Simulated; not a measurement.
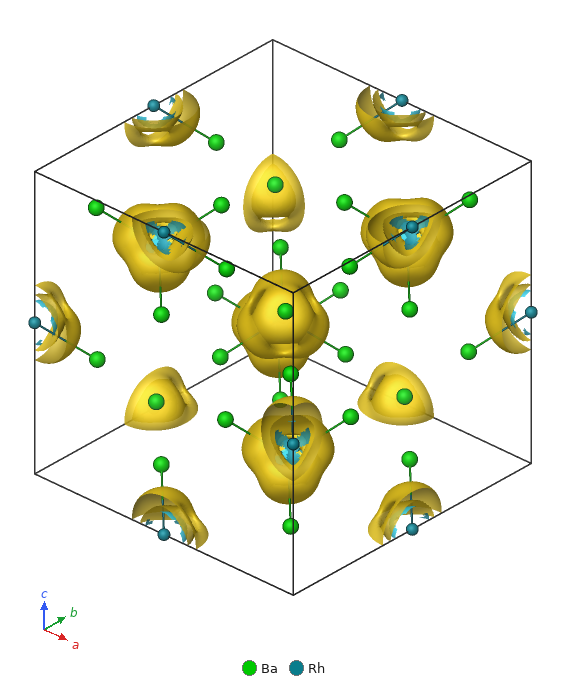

Figure. Ba4Rh. Density of the crystal less the densities of its Ba sublattice and of the rest (Rh), each computed alone with the atoms in place (the rest without spin, the Ba sublattice without): yellow surfaces at +0.03 and cyan ones at −0.03 e/Å³, in the conventional cell seen at an oblique angle (the regions close to the nuclei are left out). Cores are masked to 1.0 Å (Ba) and 0.9 Å (Rh).

Space group Fd-3m; not relaxed (largest force 0.5 eV/Å). The cell comes from a database of computed structures, not from a measurement.

Theory: DFT PBEsol, scalar-relativistic, plane waves, PAW.

Core electrons are frozen (PAW), so the fields are smoothed inside the atomic spheres.

```
Ba Rh
1.0
    13.16833    0.00000    0.00000
     0.00000   13.16833    0.00000
     0.00000    0.00000   13.16833
Ba Rh
32 8
Direct
  0.87613 0.37613 0.37613
  0.37613 0.87613 0.37613
  0.37613 0.37613 0.87613
  0.87613 0.87613 0.87613
  0.62387 0.12387 0.37613
  0.12387 0.62387 0.37613
  0.12387 0.12387 0.87613
  0.62387 0.62387 0.87613
  0.62387 0.37613 0.12387
  0.12387 0.87613 0.12387
  0.12387 0.37613 0.62387
  0.62387 0.87613 0.62387
  0.12613 0.12613 0.37387
  0.62613 0.62613 0.37387
  0.62613 0.12613 0.87387
  0.12613 0.62613 0.87387
  0.37387 0.37387 0.37387
  0.87387 0.87387 0.37387
  0.87387 0.37387 0.87387
  0.37387 0.87387 0.87387
  0.87613 0.12387 0.12387
  0.37613 0.62387 0.12387
  0.37613 0.12387 0.62387
  0.87613 0.62387 0.62387
  0.12613 0.37387 0.12613
  0.62613 0.87387 0.12613
  0.62613 0.37387 0.62613
  0.12613 0.87387 0.62613
  0.37387 0.12613 0.12613
  0.87387 0.62613 0.12613
  0.87387 0.12613 0.62613
  0.37387 0.62613 0.62613
  0.50000 0.00000 0.00000
  0.00000 0.50000 0.00000
  0.00000 0.00000 0.50000
  0.50000 0.50000 0.50000
  0.75000 0.25000 0.25000
  0.25000 0.75000 0.25000
  0.25000 0.25000 0.75000
  0.75000 0.75000 0.75000
```

> Which way does charge flow, and where does it go?

Over the whole cell, outside the masked cores, the largest gain, 0.08 e/Å³, lies 1.3 Å from a rhodium nucleus and 1.6 Å from a barium one, and the largest loss lies at the edge of the masked core of Rh.
- About 0.3 e is rearranged for each Ba atom.
- By Bader's partition Ba carries +0.42 e, so it gives electrons to the rest. Among metals such charges hang on how the charge between the atoms is shared out.

> How much energy binds the Ba sublattice to the rest, with both frozen?

E(crystal) − E(Ba sublattice) − E(rest) is −1.7 eV for each Ba atom (negative: bound). The references are the frozen sublattices, not the elements, so this isn't a formation energy. A moment in a sublattice run without spin would make it less negative.

Run times: 110 s (whole crystal), 18 s (the rest) and 60 s (sublattice Ba), on 2 threads of Arm Neoverse N1 (shared host).
